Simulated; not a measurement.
# Ga2O3: a single-point run

The task is a single point on Ga2O3 that gives the gradients at the nuclei.

Computed with an electronic-structure code (DFT, PBE, plane-wave PAW, default files, scalar-relativistic, frozen cores, unless a step's input says otherwise).

**1. The starting structure**

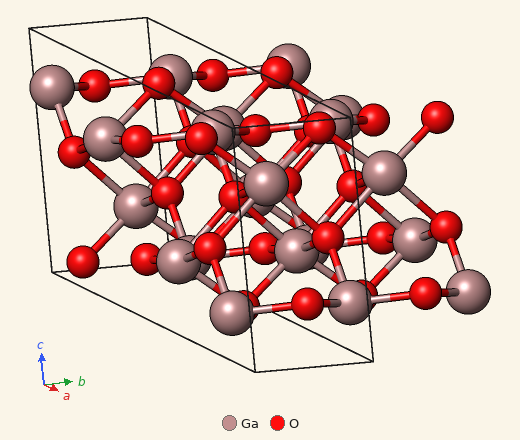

Start, viewed slightly off an axis; gallium pink, oxygen red. 1×2×1 cells are drawn. The cell drawn here is the conventional one.

As a file:

```
Ga O
1.0
     6.10700   -1.51855    0.00000
     6.10700    1.51855    0.00000
    -1.38599    0.00000    5.63001
Ga O
4 6
Cartesian
  0.0041 0.0000 4.4736
  10.8240 0.0000 1.1564
  7.6096 0.0000 1.7679
  3.2184 0.0000 3.8621
  1.8570 0.0000 0.6182
  8.9710 0.0000 5.0118
  1.3361 0.0000 3.1708
  9.4919 0.0000 2.4592
  5.7013 0.0000 1.4447
  5.1267 0.0000 4.1853
```

**2. Running it**

Contents of input.yaml:

```yaml
crystal:
  lattice:
    - [6.107, -1.51855, 0.0]
    - [6.107, 1.51855, 0.0]
    - [-1.3859888959, 0.0, 5.630008738]
  atoms:
    - { symbol: Ga, position: [0.0905, 0.0905, 0.7946] }
    - { symbol: Ga, position: [0.9095, 0.9095, 0.2054] }
    - { symbol: Ga, position: [0.65866, 0.65866, 0.31402] }
    - { symbol: Ga, position: [0.34134, 0.34134, 0.68598] }
    - { symbol: O, position: [0.1645, 0.1645, 0.1098] }
    - { symbol: O, position: [0.8355, 0.8355, 0.8902] }
    - { symbol: O, position: [0.1733, 0.1733, 0.5632] }
    - { symbol: O, position: [0.8267, 0.8267, 0.4368] }
    - { symbol: O, position: [0.4959, 0.4959, 0.2566] }
    - { symbol: O, position: [0.5041, 0.5041, 0.7434] }
kpoints:
  mp_grid: { grid: [10, 9, 7] }
scf:
  occupations: { method: fermi_dirac, width: 0.02 }
  max_iter: 60
hamiltonian:
  xc: pbe
  pseudopotentials: { kind: paw, frozen_core: stored }
output:
  forces: true
  stress: true
  populations: true
  efg: { quadrupole_moments_barn: { Ga: 0.107, O: -0.02558 } }
```

Command:

```sh
dft run input.yaml --threads 4 --pin off --max-ram 8192MiB --backend cpu --events-out ev --progress --plain --runs-dir out
```

Output:

```text
Warning: crystal.symmetry: narrowed to the stabiliser of the k-point mesh — unitary ops 4 → 2; excluded 2 operations that carry a point of the 10×9×7 mesh (shift [0, 0, 0]) off the mesh (the run samples exactly the mesh kpoints.mp_grid names, as under crystal.symmetry.detect: false, and its converged state has the mesh's symmetry, not the crystal's; ε∞, the Born charges and the force constants of a linear response (`dielectric:` by the response, `phonons.method: dfpt`) are averaged over those of the crystal's operations that the state keeps within a tolerance, where `mesh_tensors`, `unaveraged_element` or `gamma_mean_max_change_ev_ang2` stands beside them; a row that `dielectric.field_direction` solves alone is averaged likewise, with nothing beside; a Γ-centred mesh of equal divisions is mapped onto itself by every operation and keeps the whole group, as does a half-shifted one under kpoints.further_shifts: images)
Warning: RAYON_NUM_THREADS=4 ignored (pool sized by the plan → 4); use --threads N
basis.fft_grid_basis auto: the FFT boxes are laid along the combinations [[1, -1, 0], [0, 1, 0], [0, 0, 1]] of the cell's own vectors, 3.037, 6.293 and 5.798 Å long. The dense box has 24×45×40 points. Along the cell's own vectors, as sized, it would have 45×45×40, 1.88 times as many. Of the 4 symmetry operations that the crystal satisfies within crystal.symmetry.tolerance (time reversal apart; of a slab, those that keep its plane) the dense box along the cell's own vectors carries 4, and the one as laid loses 2 of those. basis.fft_grid_basis: typed keeps the cell's own vectors: state it where this run's energies or levels are differenced outside the engine with another run's, or held beside a run that keeps those vectors.
Engine: dft, x86_64-unknown-linux-gnu
Pseudopotentials: kind: paw
Pseudopotential: Ga, paw, valence charge 13, recommended cutoff 420 eV (normal), Ga.paw
Pseudopotential: O, paw, valence charge 6, recommended cutoff 420 eV (normal), O.paw
Functional definition: PBE
  parameter kappa = 0.804
  parameter beta = 0.06672455060314922
  exchange = pbe_x(kappa = kappa, mu = beta*pi^2/3)
  correlation = pbe_c(beta = beta)
Crystal: 10 atoms, lattice volume = 104.423 Å³
Basis set: ecut = 420 eV, 2037 PW (Γ), FFT grids on a1−a2, a2, a3, exchange–correlation on 48×90×80 points (8 copies of the dense FFT grid, shifted against one another)
Bands: 54, of which v1, the nominal top of the filled ones, is band 44 counted from 1 (43 counted from 0)
Symmetry: 2 space group operations
k-points: 316 of 630
Non-local potential: Ga, projectors of the file, l = 0: 2, l = 1: 2, l = 2: 3, l = 3: 1
Non-local potential: O, projectors of the file, l = 0: 2, l = 1: 2, l = 2: 1
PAW form: soft (Blöchl's): semilocal exchange-correlation on the pseudo side does not see the compensation charge
PAW one-centre angular grid: Ga, 590 points (default); XC on 64 Gauss nodes
PAW one-centre angular grid: O, 110 points (default); XC on 64 Gauss nodes
Initial density: superposition of atomic densities (neutral atoms: chi_scale 0, normalization atom), corrected by the library's trained network
Initial wavefunctions: pseudopotential atomic-orbital guess
Functional: x = pbe(κ = 0.804, μ = 0.2195149727645171), c = pbe(β = 0.06672455060314922)
SCF iter   1: F=—  HF=-18539.971037 eV  |F-HF|=—  |Δ(HF+E_count)|=         —  Δρ=1.11e-3  dr2=4.20e-4  ethr=1.77e-3  ⟨swp⟩=6.1  Hψ=62808  notcnv=0  defer=43
preconditioner: auto → Resta (q_TF=auto, 2.652 Å⁻¹)  ε∞=4.7  [insulator: Δε(μ)=2.438 eV  Ē_g=17.835 eV  σ=0.020 eV  W_gap=1.00  n_scr=34 (ndim 8)  ℏωp=34.1 eV  f_vac=0.014  D(μ)=0.00/eV (n_scr^D=0)  ε∞_Penn≈4.7]
SCF iter   2: F=—  HF=-18539.972050 eV  |F-HF|=—  |Δ(HF+E_count)|=   1.01e-3  Δρ=5.91e-4  dr2=1.35e-4  ethr=4.77e-7  ⟨swp⟩=2.8  Hψ=35946  notcnv=0  defer=870
SCF iter   3: F=—  HF=-18539.972495 eV  |F-HF|=—  |Δ(HF+E_count)|=   4.45e-4  Δρ=2.16e-4  dr2=3.39e-5  ethr=1.53e-7  ⟨swp⟩=2.0  Hψ=29697  notcnv=0  defer=870
SCF iter   4: F=—  HF=-18539.972591 eV  |F-HF|=—  |Δ(HF+E_count)|=   9.58e-5  Δρ=6.42e-5  dr2=3.79e-6  ethr=3.86e-8  ⟨swp⟩=2.0  Hψ=27794  notcnv=0  defer=870
SCF iter   5: F=—  HF=-18539.972594 eV  |F-HF|=—  |Δ(HF+E_count)|=   2.76e-6  Δρ=2.98e-5  dr2=8.75e-7  ethr=4.31e-9  ⟨swp⟩=2.1  Hψ=29247  notcnv=0  defer=870
SCF iter   6: F=—  HF=-18539.972594 eV  |F-HF|=—  |Δ(HF+E_count)|=   3.71e-7  Δρ=1.38e-5  dr2=1.61e-7  ethr=9.94e-10  ⟨swp⟩=2.0  Hψ=29138  notcnv=0  defer=870
SCF iter   7: F=-18539.972594 eV  HF=-18539.972594 eV  |F-HF|=6.33e-9  |Δ(HF+E_count)|=   5.62e-8  Δρ=3.91e-6  dr2=1.05e-8  ethr=1.14e-10  ⟨swp⟩=9.0  Hψ=70281  notcnv=0
SCF 1 converged in 7 iterations: F = -18539.972594 eV  dr2 = 1.05e-8
SCF converged after 7 iterations
Free energy (F): -18539.972594 eV
Harris-Foulkes:  -18539.972594 eV  (|F-HF|=6.33e-9)
Internal energy: -18539.972594 eV  (E = F + TS)
E sigma→0 (E₀):  -18539.972594 eV
Fermi energy:    9.469574 eV
--- Per-component energies (eV) ---
  E_band       = -89.158297
  E_kinetic    = 1522.896087
  E_local      = -9088.639897  (includes V_loc(G=0)·N_el)
  E_nonlocal   = 2021.712727
  E_hartree    = 4084.859709
  E_xc         = -713.438858
  E_vxc        = -791.510910  (∫ρ·V_xc dr)
  E_paw        = -8942.603112  (= ΣΔE_a)
  E_vpaw       = -1923.352117  (= ΣTr[D̂ρ^β])
  E_aug_tail   = 0.014339  (compensation charges beyond the density's cutoff)
  E_ewald      = -7424.773589
  E_smearing   = -0.000000  (= −TS)
  E_closure    = -0.000000  (closes the sum)
  Σ components = -18539.972594   (vs F -18539.972594, Δ=0.00e0)
--- Forces (eV/Å), atoms counted from 1 ---
  atom   1  Ga     0.10737462    -0.00001793     0.06175598
  atom   2  Ga    -0.10737462     0.00001793    -0.06175598
  atom   3  Ga    -0.01987459     0.00000502     0.06643977
  atom   4  Ga     0.01987459    -0.00000502    -0.06643977
  atom   5  O      0.20485629     0.00000145    -0.07718046
  atom   6  O     -0.20485629    -0.00000145     0.07718046
  atom   7  O     -0.01605169     0.00001222    -0.05313261
  atom   8  O      0.01605169    -0.00001222     0.05313261
  atom   9  O      0.16700693    -0.00000058     0.05262444
  atom  10  O     -0.16700693     0.00000058    -0.05262444
  max |Σ_I F_I| component: 0.00e0 eV/Å
--- Stress (GPa, compression-positive) ---
        9.366387      -0.000059       0.147135
       -0.000059      10.228477       0.000146
        0.147131       0.000146       9.073906
  P = ⅓ Tr σ = 9.5563 GPa (95.563 kbar)
--- PAW observables at the nuclei: V_zz in 10²¹ V/m², potentials from the cell's mean, atoms counted from 1 ---
  atom   1  Ga V_zz =    +3.614074   η = 0.6700   by run symmetry: allowed   C_q = +9.3505 MHz
            electrostatic potential = -4133.593634 V   contact ρ = none
  atom   2  Ga V_zz =    +3.614074   η = 0.6700   by run symmetry: allowed   C_q = +9.3505 MHz
            electrostatic potential = -4133.593634 V   contact ρ = none
  atom   3  Ga V_zz =    +2.642782   η = 0.1273   by run symmetry: allowed   C_q = +6.8375 MHz
            electrostatic potential = -4133.596511 V   contact ρ = none
  atom   4  Ga V_zz =    +2.642782   η = 0.1273   by run symmetry: allowed   C_q = +6.8375 MHz
            electrostatic potential = -4133.596511 V   contact ρ = none
  atom   5  O  V_zz =    -8.740183   η = 0.4083   by run symmetry: allowed   C_q = +5.4060 MHz
            electrostatic potential = -625.506827 V   contact ρ = none
  atom   6  O  V_zz =    -8.740183   η = 0.4083   by run symmetry: allowed   C_q = +5.4060 MHz
            electrostatic potential = -625.506827 V   contact ρ = none
  atom   7  O  V_zz =    +4.111790   η = 0.0891   by run symmetry: allowed   C_q = -2.5432 MHz
            electrostatic potential = -625.132605 V   contact ρ = none
  atom   8  O  V_zz =    +4.111790   η = 0.0891   by run symmetry: allowed   C_q = -2.5432 MHz
            electrostatic potential = -625.132605 V   contact ρ = none
  atom   9  O  V_zz =   -11.338625   η = 0.0360   by run symmetry: allowed   C_q = +7.0132 MHz
            electrostatic potential = -625.279171 V   contact ρ = none
  atom  10  O  V_zz =   -11.338625   η = 0.0360   by run symmetry: allowed   C_q = +7.0132 MHz
            electrostatic potential = -625.279171 V   contact ρ = none
--- Band table (eV; the first three rows and the last of 316) ---
  k-point 0: bands = ["-10.7150", "-9.5591", "-9.5265", "-9.4051", "-8.9307", "-8.9203", "-4.7122", "-4.6824", "-4.6768", "-4.6227", "-4.4977", "-4.4900", "-4.4827", "-4.4730", "-4.4171", "-4.2855", "-4.2822", "-4.2752", "-4.2433", "-4.2333", "-4.2080", "-4.2074", "-4.1505", "-4.0603", "-3.9067", "-3.8631", "1.2199", "2.3053", "3.4780", "4.0576", "4.6967", "5.5612", "5.6538", "6.0199", "6.2570", "6.3337", "6.5941", "6.6368", "7.2634", "7.5498", "7.5685", "7.7502", "7.9402", "8.2031", "10.6584", "13.9670", "14.9982", "15.0288", "16.0494", "17.0020", "17.6539", "17.7370", "19.5284", "20.6427"]
  k-point 1: bands = ["-10.6779", "-9.6350", "-9.5317", "-9.3668", "-8.9723", "-8.8871", "-4.7062", "-4.6832", "-4.6774", "-4.6219", "-4.5410", "-4.4896", "-4.4840", "-4.4650", "-4.4109", "-4.2901", "-4.2846", "-4.2827", "-4.2642", "-4.2217", "-4.2066", "-4.2013", "-4.1498", "-4.0446", "-3.9734", "-3.7639", "1.3106", "2.4039", "3.3663", "4.0872", "4.7331", "5.5485", "5.7483", "6.0011", "6.2072", "6.2826", "6.5148", "6.6271", "7.1580", "7.5752", "7.6060", "7.6305", "7.9152", "8.0101", "11.0238", "14.0697", "14.9000", "15.1104", "15.9236", "17.1479", "17.3214", "17.9794", "19.7175", "20.7682"]
  k-point 2: bands = ["-10.5768", "-9.7959", "-9.5431", "-9.3036", "-9.0094", "-8.8738", "-4.6907", "-4.6846", "-4.6788", "-4.6178", "-4.6003", "-4.5286", "-4.4688", "-4.4439", "-4.4082", "-4.3093", "-4.3025", "-4.2842", "-4.2774", "-4.2256", "-4.2049", "-4.1806", "-4.1484", "-4.0297", "-4.0102", "-3.6502", "1.5764", "2.6224", "3.1133", "4.0765", "4.8865", "5.5853", "5.7325", "5.9292", "6.1625", "6.2433", "6.3695", "6.6601", "6.9438", "7.2193", "7.5890", "7.6823", "7.7119", "7.9520", "11.8010", "14.0808", "14.7817", "15.2450", "15.9097", "16.6619", "17.7024", "18.1128", "20.0384", "20.4874"]
  k-point 315: bands = ["-10.3619", "-10.1015", "-9.5576", "-9.1522", "-9.0244", "-8.8661", "-4.7223", "-4.6821", "-4.6724", "-4.6245", "-4.5347", "-4.5208", "-4.4835", "-4.4660", "-4.4548", "-4.3934", "-4.3167", "-4.3104", "-4.2835", "-4.2520", "-4.2057", "-4.1685", "-4.1477", "-4.0861", "-3.8982", "-3.3038", "1.4345", "2.1297", "3.5059", "4.1346", "5.0093", "5.1035", "5.3398", "5.9986", "6.0037", "6.1526", "6.5989", "6.9364", "7.1665", "7.2220", "7.4887", "7.5427", "7.7822", "8.1021", "12.7827", "13.4381", "14.3720", "14.8061", "15.8782", "17.0578", "17.4637", "17.8620", "19.4218", "20.1591"]
--- Löwdin populations: 10 sites ---
  site symbol       q [e]
     0     Ga     11.9490
     1     Ga     11.9490
     2     Ga     11.9732
     3     Ga     11.9732
     4      O      6.6581
     5      O      6.6581
     6      O      6.6330
     7      O      6.6330
     8      O      6.6511
     9      O      6.6511
  spilling = 0.003081 (of n_electrons = 88.000000)
```

Run time: 23 s. Hardware: 4 threads of Intel Xeon 6975P-C (Granite Rapids), shared host; peak memory 1.3 GiB.

**3. Checking the result**

This run ends as converged, with warnings (symmetry narrowed by mesh). Its log warns: «crystal.symmetry: narrowed to the stabiliser of the k-point mesh — unitary ops 4 → 2; excluded 2 operations that carry a point of the 10×9×7 mesh (shift [0, 0 ...»

In the input, kpoints.mp_grid.grid is [10, 9, 7]. What could go wrong: uneven k-mesh. It still converged here, which does not make the setting sound.

Run again and compare: set kpoints.mp_grid.grid to [10, 10, 6].

**4. Second run, to compare**

Besides the cure, the input differs in scf.max_iter, output requests.

input.yaml: that of step 2 with these lines changed.

```diff
@@ -17,6 +17,5 @@
 kpoints:
-  mp_grid: { grid: [10, 9, 7] }
+  mp_grid: { grid: [10, 10, 6] }
 scf:
   occupations: { method: fermi_dirac, width: 0.02 }
-  max_iter: 60
 hamiltonian:
@@ -29 +28,5 @@
   efg: { quadrupole_moments_barn: { Ga: 0.107, O: -0.02558 } }
+  write_density: true
+  write_potential: true
+  elf: true
+  volumetric_format: npy
```

Command:

```sh
dft run input.yaml --threads 4 --pin off --max-ram 8192MiB --backend cpu --events-out ev --progress --plain --runs-dir out
```

The main lines of its log:

```text
[...]
Basis set: ecut = 420 eV, 2037 PW (Γ), FFT grids on a1−a2, a2, a3, exchange–correlation on 48×90×80 points (8 copies of the dense FFT grid, shifted against one another)
[...]
k-points: 172 of 600
[...]
SCF iter   1: F=—  HF=-18539.970976 eV  |F-HF|=—  |Δ(HF+E_count)|=         —  Δρ=1.11e-3  dr2=4.19e-4  ethr=1.77e-3  ⟨swp⟩=6.1  Hψ=34145  notcnv=0  defer=19
preconditioner: auto → Resta (q_TF=auto, 2.652 Å⁻¹)  ε∞=4.7  [insulator: Δε(μ)=2.431 eV  Ē_g=17.835 eV  σ=0.020 eV  W_gap=1.00  n_scr=34 (ndim 8)  ℏωp=34.1 eV  f_vac=0.014  D(μ)=0.00/eV (n_scr^D=0)  ε∞_Penn≈4.7]
SCF iter   2: F=—  HF=-18539.971970 eV  |F-HF|=—  |Δ(HF+E_count)|=   9.94e-4  Δρ=5.91e-4  dr2=1.34e-4  ethr=4.77e-7  ⟨swp⟩=2.7  Hψ=19671  notcnv=0  defer=465
[...]
SCF iter   6: F=—  HF=-18539.972517 eV  |F-HF|=—  |Δ(HF+E_count)|=   3.71e-7  Δρ=1.38e-5  dr2=1.60e-7  ethr=9.80e-10  ⟨swp⟩=2.0  Hψ=15928  notcnv=0  defer=465
SCF iter   7: F=-18539.972517 eV  HF=-18539.972517 eV  |F-HF|=6.10e-9  |Δ(HF+E_count)|=   5.45e-8  Δρ=3.91e-6  dr2=1.06e-8  ethr=1.14e-10  ⟨swp⟩=12.8  Hψ=61510  notcnv=0
[...]
SCF converged after 7 iterations
Free energy (F): -18539.972517 eV
[...]
E sigma→0 (E₀):  -18539.972517 eV
Fermi energy:    9.469932 eV
[...]
  P = ⅓ Tr σ = 9.5561 GPa (95.561 kbar)
[...]
```

It took 15 s on 4 threads of Intel Xeon 6975P-C (Granite Rapids), shared host; peak memory 0.95 GiB.

Like atoms gathered into sites:

| site | atoms | first shell | V_zz (10²¹ V/m²) | η | C_Q (MHz) |
| --- | --- | --- | --- | --- | --- |
| Ga1 | 1, 2 | 4 O at 1.83–1.86 Å; also 3 O at 3.28–3.29 Å | 3.61 | 0.67 | 9.35 (⁷¹Ga) |
| Ga3 | 3, 4 | 6 O at 1.94–2.07 Å | 2.64 | 0.13 | 6.84 (⁷¹Ga) |
| O5 | 5, 6 | 3 Ga at 1.83–1.94 Å; also 3 Ga at 3.28–3.29 Å | -8.74 | 0.41 | 5.41 (¹⁷O) |
| O7 | 7, 8 | 4 Ga at 1.86–2.07 Å | 4.11 | 0.09 | -2.54 (¹⁷O) |
| O9 | 9, 10 | 3 Ga at 1.83–1.94 Å | -11.34 | 0.04 | 7.01 (¹⁷O) |

C_Q = eQV_zz/h, which is 24.18 MHz for Q = 1 b and V_zz = 10²¹ V/m²; η = (V_xx − V_yy)/V_zz. Q values from Pyykkö, Mol. Phys. 116, 1328 (2018).

```tsv
run	ending	energy change	pressure (GPa)	gap (eV)	force (eV/Å)	cycles	time
first try	converged	0.0 meV/atom	9.6	2.44	0.22	7	23 s
second try	converged	0	9.6	2.43	0.22	7	15 s
```

**5. Outcome**

```
                           quantity                    value
                          first try  converged, 7 SCF cycles
                 setting under test  mp_grid.grid [10, 9, 7]
                         second try  converged, 7 SCF cycles
energy (zero set by the potentials)           -18539.9725 eV
                           pressure                 9.56 GPa
                    gap on the mesh                  2.43 eV
                      largest force               0.219 eV/Å
               largest V_zz in size  11.34 × 10²¹ V/m² at O9
```

What this shows: Both runs end at the same energy: the doubtful setting did not spoil the result here. The largest force in the second run is 0.219 eV/Å, so the atoms are not at their relaxed places.

These are semilocal Kohn-Sham gaps, which aren't the measured quantity. Such gaps usually fall short of the measured ones.
